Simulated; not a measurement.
# A series of single points on W

System: W (1 atom in the cell).
Method: DFT, PBE, all-electron PAW with datasets made for the crystal, scalar-relativistic, no spin polarisation.

The 6 runs differ only in the geometry, by a strain of the cell at fixed fractional positions. Against run 4, the strain is εxx = −0.01 η, εxy = η, εxz = η, εyy = −0.01 η, εyz = η and εzz = −0.01 η. The structure derives from an entry of the Crystallography Open Database.

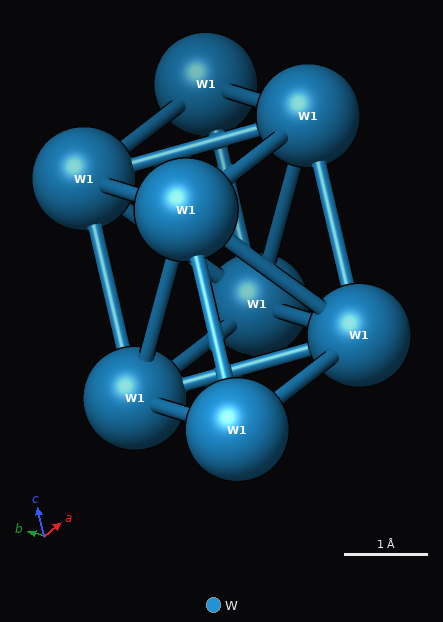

Figure 1. The structure of run 4 (ball-and-stick view of the reduced cell, seen slightly off an axis; atoms are numbered from 1 in the order of the input).

### Input of run 4
```yaml
crystal:
  lattice:
    - [0.0203, 2.04015, 2.04015]
    - [2.04015, 0.0203, 2.04015]
    - [2.04015, 2.04015, 0.0203]
  atoms:
    - { symbol: W, position: [0.0, 0.0, 0.0] }
kpoints:
  mp_grid: { grid: [14, 14, 14] }
scf:
  occupations: { method: fermi_dirac, width: 0.05 }
hamiltonian:
  xc: pbe
  pseudopotentials: { kind: all_electron, datasets: crystal }
output:
  forces: true
  stress: true
  eigenvalues: true
  efg: { contact_densities: true }
```

Command:
```bash
dft run input.yaml --threads 1 --pin off --max-ram 3072MiB --backend cpu --events-out ev --progress --plain --runs-dir out
```

Run 2 differs from it as follows:
```diff
-    - [0.0203, 2.04015, 2.04015]
-    - [2.04015, 0.0203, 2.04015]
-    - [2.04015, 2.04015, 0.0203]
+    - [-0.0406, 2.0097, 2.0097]
+    - [2.0097, -0.0406, 2.0097]
+    - [2.0097, 2.0097, -0.0406]
```

### Results, with one run withheld

| run | strain parameter η (%) | free energy per atom, from the lowest run given (meV) | pressure (GPa) |
| --- | --- | --- | --- |
| 1 | −1.9901 | 0.00 | −3.92 |
| 2 | −1.4926 | ? | ? |
| 3 | −0.9951 | 17.10 | −4.49 |
| 4 | 0.0000 | 17.39 | −4.48 |
| 5 | 0.4975 | 12.47 | −4.23 |
| 6 | 0.9951 | 7.85 | −3.92 |

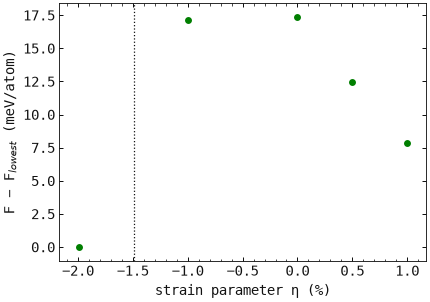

Figure 2. Free energy per atom of the runs given; the dotted line marks run 2.

What should run 2 give?

A cubic polynomial in the coordinate, fitted to the 5 runs given, misses them by at most 0.45 meV per atom. With x = η + 0.2985, it reads F = 18.381 − 3.1315 x − 5.8322 x² + 1.4497 x³ (meV per atom). At run 2 it gives 11.34 meV per atom, and the run itself gives 9.69. The fit has no minimum inside this range. So low a polynomial doesn't follow these energies more closely.

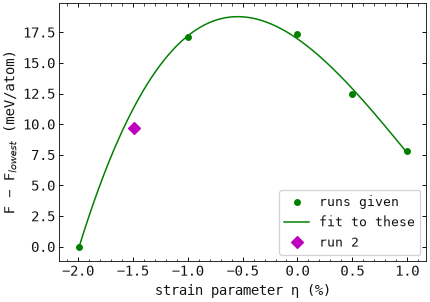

Figure 3. The fit and the withheld run.

### Output, shortened to warnings, some set-up lines, iterations and results (run 2)
```
Basis set: ecut = 300 eV, 181 PW (Γ), exchange–correlation on 36×36×36 points (8 copies of the dense FFT grid, shifted against one another)
Symmetry: 12 space group operations
k-points: 288 of 2744
Initial density: superposition of atomic densities (neutral atoms: chi_scale 0, normalization atom)
[...]
SCF iter   1: F=—  HF=-439202.491551 eV  |F-HF|=—  |Δ(HF+E_count)|=         —  Δρ=1.11e-1  dr2=2.28e0  ethr=3.72e-2  ⟨swp⟩=2.0  Hψ=12629  notcnv=0
SCF iter   2: F=—  HF=-439201.806400 eV  |F-HF|=—  |Δ(HF+E_count)|=   6.85e-1  Δρ=2.87e-2  dr2=1.32e-1  ethr=2.27e-3  ⟨swp⟩=2.4  Hψ=8169  notcnv=0  defer=48
SCF iter   3: F=—  HF=-439201.751720 eV  |F-HF|=—  |Δ(HF+E_count)|=   5.47e-2  Δρ=3.99e-3  dr2=1.14e-3  ethr=2.21e-3  ⟨swp⟩=2.3  Hψ=4124  notcnv=0  defer=1
SCF iter   4: F=—  HF=-439201.748582 eV  |F-HF|=—  |Δ(HF+E_count)|=   3.14e-3  Δρ=5.31e-4  dr2=1.04e-5  ethr=1.90e-5  ⟨swp⟩=2.6  Hψ=5643  notcnv=0
SCF iter   5: F=—  HF=-439201.748731 eV  |F-HF|=—  |Δ(HF+E_count)|=   1.49e-4  Δρ=1.80e-4  dr2=2.53e-6  ethr=1.74e-7  ⟨swp⟩=3.0  Hψ=5912  notcnv=0
SCF iter   6: F=—  HF=-439201.748730 eV  |F-HF|=—  |Δ(HF+E_count)|=   4.76e-7  Δρ=4.85e-5  dr2=1.29e-7  ethr=4.21e-8  ⟨swp⟩=2.0  Hψ=2973  notcnv=0
SCF iter   7: F=-439201.748730 eV  HF=-439201.748730 eV  |F-HF|=1.63e-9  |Δ(HF+E_count)|=   4.48e-8  Δρ=4.92e-6  dr2=3.72e-9  ethr=2.14e-9  ⟨swp⟩=2.5  Hψ=3108  notcnv=0
SCF 1 converged in 7 iterations: F = -439201.748730 eV  dr2 = 3.72e-9
  Residual-converged pass: ⟨swp⟩=3.5  Hψ=3988  notcnv=0  max |occ|·‖R‖ = 3.7e-6 eV (tolerance 3.7e-6 eV)  dr2=3.99e-9  dr2_onsite=9.41e-10  max |Δocc| = 4.8e-9
SCF converged after 7 iterations
Free energy (F): -439201.748730 eV
Harris-Foulkes:  -439201.748730 eV  (|F-HF|=1.63e-9)
Internal energy: -439201.740100 eV  (E = F + TS)
E sigma→0 (E₀):  -439201.744415 eV
Entropy (-TS):   -0.008630 eV (-8.630 meV/atom)
Past the cutoff: the bands carry plane waves up to 1.75 times it, of which those up to 1.5 times it add -0.000133 eV an atom, each by itself; the spheres take 0.000095 eV an atom off the energy for waves past 1.75 times it
By the cutoff:   a pressure is off by up to 0.006 GPa (1.2 times the spheres' own share and the shells' term, over an atom's volume, and 0.004 GPa: a bound that held against runs at twice the plane waves)
Past the cutoffs: a stress includes 0.0053 GPa for waves and charges beyond them, in addition to the slope of what the spheres take
In the spheres:  the bands' charges fall short by 1.7e-6 e at most (sound up to 1e-3), those of shells solved beside the bands by 5.7e-8 e (sound up to 5e-4)
Fermi energy:    27.041334 eV
--- Per-component energies (eV) ---
  E_band       = 145.903336
  E_kinetic    = 105.132798
  E_local      = -3458.019460  (includes V_loc(G=0)·N_el)
  E_nonlocal   = 7.467827
  E_hartree    = 2050.127547
  E_xc         = -110.217746
  E_vxc        = -100.009243  (∫ρ·V_xc dr)
  E_paw        = -449023.068490  (= ΣΔE_a)
  E_vpaw       = -18110.010865  (= ΣTr[D̂ρ^β])
  E_ewald      = -6374.255281
  E_smearing   = -0.008630  (= −TS)
  E_closure    = 17601.092705  (closes the sum)
  Σ components = -439201.748730   (vs F -439201.748730, Δ=0.00e0)
  The terms above E_closure are by the made datasets' own strengths, without shells solved beside the bands.
--- Forces (eV/Å), atoms counted from 1 ---
  atom   1  W      0.00000000    -0.00000000     0.00000000
  max |Σ_I F_I| component: 7.70e-32 eV/Å
--- Stress (GPa, compression-positive) ---
       -4.241633      -2.815619      -2.815619
       -2.815619      -4.241633      -2.815619
       -2.815619      -2.815619      -4.241633
  P = ⅓ Tr σ = -4.2416 GPa (-42.416 kbar)
  It holds what live shells' own plane waves past their cutoff add
--- PAW observables at the nuclei: V_zz in 10²¹ V/m², potentials from the cell's mean, atoms counted from 1 ---
  atom   1  W  V_zz =    -1.955708   η = 0.0000   by run symmetry: allowed
            electrostatic potential = -14819.738235 V   contact ρ = 8817774.687879 e/Å³
```

Warnings of the run: the field gradients leave out spin–orbit coupling. Spin–orbit coupling is left out, which matters for W.

Run times: 6 timed runs behind this needed 6 to 6.4 s of wall time each (median 6.1 s), on one thread of Intel Xeon 6975P-C (Granite Rapids). The hosts were shared, so the times are rough. The program was a development build.
